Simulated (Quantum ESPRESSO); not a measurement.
# Infrared and Raman spectrum of K₂S from first principles

K₂S in the cubic space group Fm3̄m; a = 7.186 Å. The modes were computed with LDA in Quantum ESPRESSO (a plane-wave cutoff of 871 eV and 6 × 6 × 6 k-points), at the computed lattice constants. Each line is drawn with a width of 4 cm⁻¹, chosen for the plot; the lines are those of transverse modes, and the longitudinal ones of polar modes lie higher.

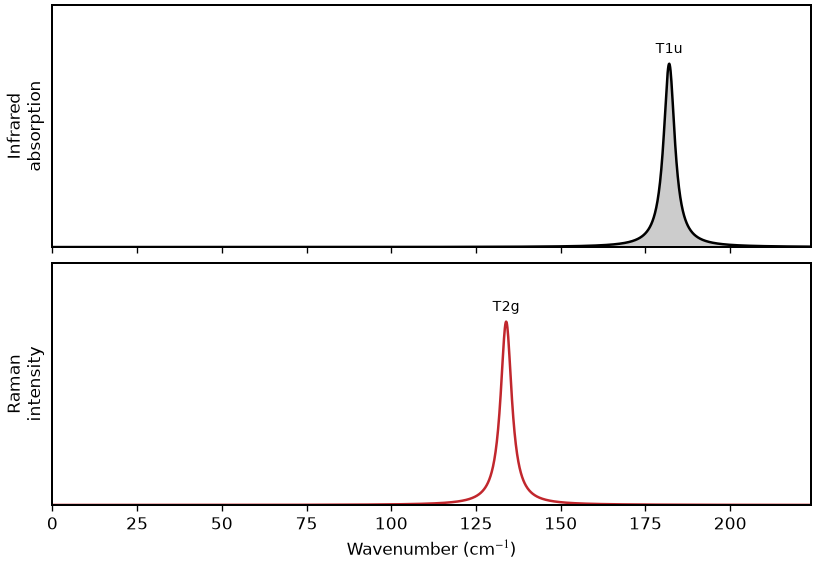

## Exercises

1. At which wavenumber is the strongest infrared line?
2. How many lines does the infrared spectrum show, counting those above 3 % of the strongest?
3. Is there a mode that shows in both spectra, and what does that say about the crystal?

## Answers

1. 182.0 cm⁻¹.
2. One, although there are 6 optical modes at the zone centre.
3. No. That fits a crystal with a centre of inversion.

Measured cost of this study's runs, whether or not they are used above (LDA, K2S, 3 atoms, k-mesh 6×6×6, cutoff 64 Ry), on shared hosts:

| program | run | hardware | wall time |
| --- | --- | --- | --- |
| Quantum ESPRESSO's pw.x | SCF | 4 MPI ranks of Arm Neoverse V1 | 11 s |
| Quantum ESPRESSO's ph.x | phonons by linear response | 4 MPI ranks of Arm Neoverse V1 | 10 min |
| Quantum ESPRESSO's dynmat.x | zone-centre modes, IR and Raman | 1 thread of Arm Neoverse V1 | 0.45 s |

Each time is that of one step. Some steps read the files of earlier runs, which need not all be listed here.

[This study's Quantum ESPRESSO runs used a patched development version (8.0dev).]
